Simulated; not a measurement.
Run report: LiAg (charge −0.2), single-point calculation

The run: single-point calculation of LiAg (2 atoms in the cell, total charge −0.2). Method and program: DFT PBE, scalar-relativistic, plane waves, PAW, no spin polarisation.

The structure derives from an entry of the Crystallography Open Database. Figures and captions count atoms from 1; the log counts them from 0 in places.

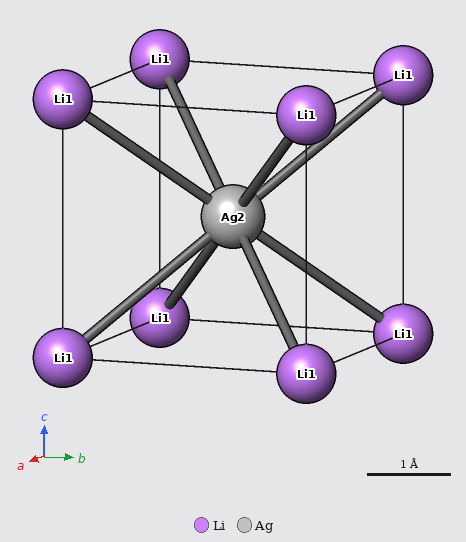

*The input geometry (ball-and-stick view of the cell of the calculation, seen slightly off an axis; atoms are numbered from 1 in the order of the input).*

Near neighbours in the crystal (not all of them lie inside the picture): Li has 8 Ag at 2.74 Å; Ag has 8 Li at 2.74 Å.

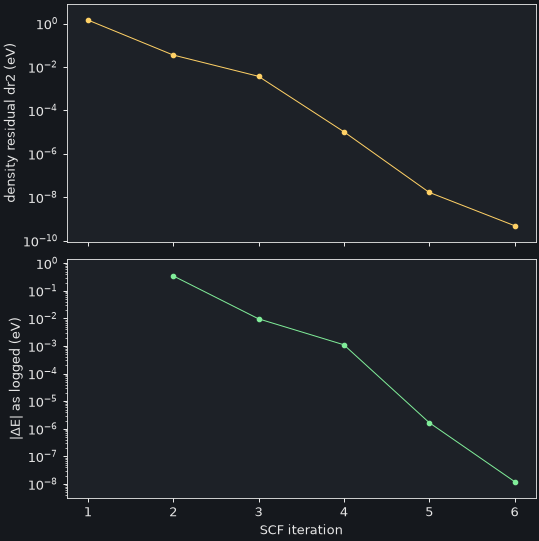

*Convergence of the self-consistent field: density residual dr2 and size of the energy change against the SCF iteration.*

The residual falls at every step.

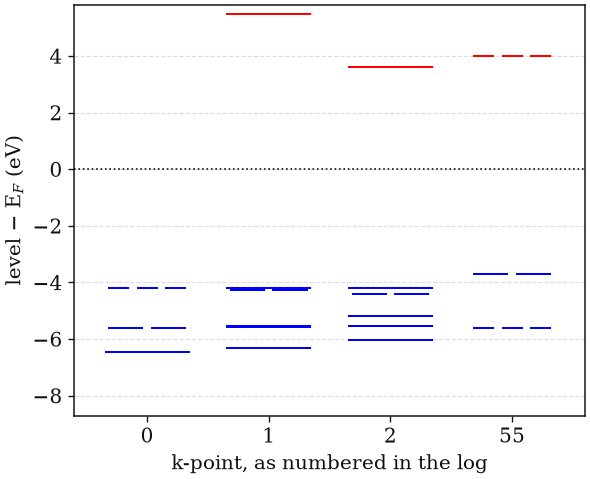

*Kohn–Sham levels near the Fermi level (dotted) at the few k-points that the log prints; levels within 0.02 eV of each other stand side by side.*

The system is metallic on the full mesh.

The input that produced these results follows, with the program's output.

Input file
```yaml
crystal:
  lattice:
    - [3.168, 0.0, 0.0]
    - [0.0, 3.168, 0.0]
    - [0.0, 0.0, 3.168]
  atoms:
    - { symbol: Li, position: [0.0, 0.0, 0.0] }
    - { symbol: Ag, position: [0.5, 0.5, 0.5] }
total_charge: -0.2
basis:
  ecutwfc: 500
  fft_grid_basis: typed
kpoints:
  mp_grid: { grid: [10, 10, 10] }
hamiltonian:
  xc: pbe
scf:
  occupations: { method: gaussian, width: 0.05 }
output:
  forces: true
  stress: true
  eigenvalues: true
  bader: true
  write_density: true
  volumetric_format: npy
```

Command:
```bash
dft run input.yaml --threads 1 --pin off --max-ram 2560MiB --backend cpu --events-out ev --progress --plain --runs-dir out
```

The program's output
```
Engine: dft, x86_64-unknown-linux-gnu
Pseudopotentials: kind: paw
Pseudopotential: Li, paw, valence charge 3, recommended cutoff 420 eV (normal), Li.paw
Pseudopotential: Ag, paw, valence charge 19, recommended cutoff 420 eV (normal), Ag.paw
Functional definition: PBE
  parameter kappa = 0.804
  parameter beta = 0.06672455060314922
  exchange = pbe_x(kappa = kappa, mu = beta*pi^2/3)
  correlation = pbe_c(beta = beta)
Crystal: 2 atoms, lattice volume = 31.795 Å³
Basis set: ecut = 500 eV, 799 PW (Γ), exchange–correlation on 48×48×48 points (8 copies of the dense FFT grid, shifted against one another)
Bands: 16, of which v1, the nominal top of the filled ones, is band 11 counted from 1 (10 counted from 0)
Symmetry: 48 space group operations
Space group: Pm-3m (ITA 221), of the structure as read, at distance tolerance 3.2e-5 Å
k-points: 56 of 1000
Non-local potential: Li, projectors of the file, l = 0: 3, l = 1: 2, l = 2: 1
Non-local potential: Ag, projectors of the file, l = 0: 3, l = 1: 2, l = 2: 2, l = 3: 1
PAW form: soft (Blöchl's): semilocal exchange-correlation on the pseudo side does not see the compensation charge
PAW one-centre angular grid: Li, 110 points (default); XC on 64 Gauss nodes
PAW one-centre angular grid: Ag, 590 points (default); XC on 64 Gauss nodes
Initial density: superposition of atomic densities (neutral atoms scaled as one to the charged cell's electrons: chi_scale 0, normalization atom), corrected by the library's trained network
Initial wavefunctions: pseudopotential atomic-orbital guess
Functional: x = pbe(κ = 0.804, μ = 0.2195149727645171), c = pbe(β = 0.06672455060314922)
SCF iter   1: F=—  HF=-7793.973326 eV  |F-HF|=—  |Δ(HF+E_count)|=         —  Δρ=6.53e-2  dr2=1.45e0  ethr=1.77e-3  ⟨swp⟩=5.4  Hψ=4021  notcnv=0
preconditioner: auto → none  [insulator: Δε(μ)=0.093 eV  Ē_g=11.158 eV  σ=0.050 eV  W_gap=0.51  n_scr=6 (ndim 8)  ℏωp=23.0 eV  f_vac=0.000  D(μ)=1.40/eV (n_scr^D=18)  ε∞_Penn≈5.2]
SCF iter   2: F=—  HF=-7793.625203 eV  |F-HF|=—  |Δ(HF+E_count)|=   3.48e-1  Δρ=8.03e-3  dr2=3.54e-2  ethr=1.77e-3  ⟨swp⟩=2.3  Hψ=1972  notcnv=0  defer=43
SCF iter   3: F=—  HF=-7793.615533 eV  |F-HF|=—  |Δ(HF+E_count)|=   9.67e-3  Δρ=2.80e-3  dr2=3.70e-3  ethr=1.59e-4  ⟨swp⟩=2.1  Hψ=1321  notcnv=0  defer=44
SCF iter   4: F=—  HF=-7793.614426 eV  |F-HF|=—  |Δ(HF+E_count)|=   1.11e-3  Δρ=2.54e-4  dr2=1.04e-5  ethr=1.67e-5  ⟨swp⟩=2.5  Hψ=1358  notcnv=0  defer=44
SCF iter   5: F=—  HF=-7793.614427 eV  |F-HF|=—  |Δ(HF+E_count)|=   1.68e-6  Δρ=1.69e-5  dr2=1.68e-8  ethr=4.69e-8  ⟨swp⟩=2.5  Hψ=1375  notcnv=0  defer=44
SCF iter   6: F=-7793.614427 eV  HF=-7793.614427 eV  |F-HF|=3.44e-10  |Δ(HF+E_count)|=   1.23e-8  Δρ=3.02e-6  dr2=4.92e-10  ethr=7.56e-11  ⟨swp⟩=5.3  Hψ=3587  notcnv=0
SCF 1 converged in 6 iterations: F = -7793.614427 eV  dr2 = 4.92e-10
  greatest PAW one-centre occupation: 1.000 electrons in one spin orbital (limit 2), on the Ag atom at site 1 (counted from 0), in its partial waves of l = 0
SCF converged after 6 iterations
Free energy (F): -7793.614427 eV
Harris-Foulkes:  -7793.614427 eV  (|F-HF|=3.44e-10)
Internal energy: -7793.613253 eV  (E = F + TS)
E sigma→0 (E₀):  -7793.613840 eV
Entropy (-TS):   -0.001174 eV (-0.587 meV/atom)
Fermi energy:    10.467281 eV
--- Per-component energies (eV) ---
  E_band       = -433.665631
  E_kinetic    = 552.242806
  E_local      = -2999.243972  (includes V_loc(G=0)·N_el)
  E_nonlocal   = 46.214410
  E_hartree    = 1321.431993
  E_xc         = -197.600603
  E_vxc        = -251.318623  (∫ρ·V_xc dr)
  E_paw        = -3923.038160  (= ΣΔE_a)
  E_vpaw       = -424.424210  (= ΣTr[D̂ρ^β])
  E_aug_tail   = -0.000019  (compensation charges beyond the density's cutoff)
  E_ewald      = -2593.619708
  E_smearing   = -0.001174  (= −TS)
  E_closure    = 0.000000  (closes the sum)
  E_deformation_potential = -3.447671  (in the stress; not in F)
  Σ components = -7793.614427   (vs F -7793.614427, Δ=0.00e0)
--- Forces (eV/Å), atoms counted from 1 ---
  atom   1  Li    -0.00000000     0.00000000     0.00000000
  atom   2  Ag     0.00000000    -0.00000000    -0.00000000
  max |Σ_I F_I| component: 4.61e-29 eV/Å
--- Stress (GPa, compression-positive) ---
       -3.319275       0.000000       0.000000
        0.000000      -3.319275       0.000000
        0.000000       0.000000      -3.319275
  P = ⅓ Tr σ = -3.3193 GPa (-33.193 kbar)
--- Band table (eV; the first three rows and the last of 56) ---
  k-point 0: bands = ["-81.9279", "-45.3751", "-45.3751", "-45.3751", "-35.6267", "4.0272", "4.8714", "4.8714", "6.2669", "6.2669", "6.2669", "16.9427", "16.9427", "16.9427", "21.6499", "21.6499"]
  k-point 1: bands = ["-81.9277", "-45.3778", "-45.3749", "-45.3749", "-35.6262", "4.1586", "4.8879", "4.9455", "6.2120", "6.2120", "6.2716", "15.9526", "17.1680", "17.1680", "21.6406", "22.5953"]
  k-point 2: bands = ["-81.9274", "-45.3848", "-45.3744", "-45.3744", "-35.6248", "4.4392", "4.9314", "5.2666", "6.0729", "6.0729", "6.2837", "14.0948", "17.8185", "17.8185", "21.6138", "23.8921"]
  k-point 55: bands = ["-81.9238", "-45.3983", "-45.3983", "-45.3983", "-35.6129", "4.8573", "4.8573", "4.8573", "6.7607", "6.7607", "14.4768", "14.4768", "14.4768", "16.3381", "16.3381", "16.3381"]
--- Bader charges: 2 sites ---
  site symbol  charge [e]  shift [e]
     0     Li      0.8241     0.0010
     1     Ag     -1.0241     0.0010
  estimated error of the sums over rays = 4.9e-5 e
```

Results in brief

| quantity | value |
| --- | --- |
| outcome | converged |
| space group (tolerance 0.01 Å) | Pm-3m (221) |
| electrons treated | 22.200 |
| free energy | −7793.6144 eV |
| Fermi energy | 10.467 eV |
| gap on the k-point mesh | none (metallic) |
| pressure | −3.32 GPa |
| largest force (length of the vector) | under 0.001 eV/Å |
| hardware | 1 thread of Intel Xeon @ 2.50GHz (Skylake/Cascade Lake), 16 GiB of memory available, shared host |
| wall time | 16 s |
| peak memory | 0.38 GiB |
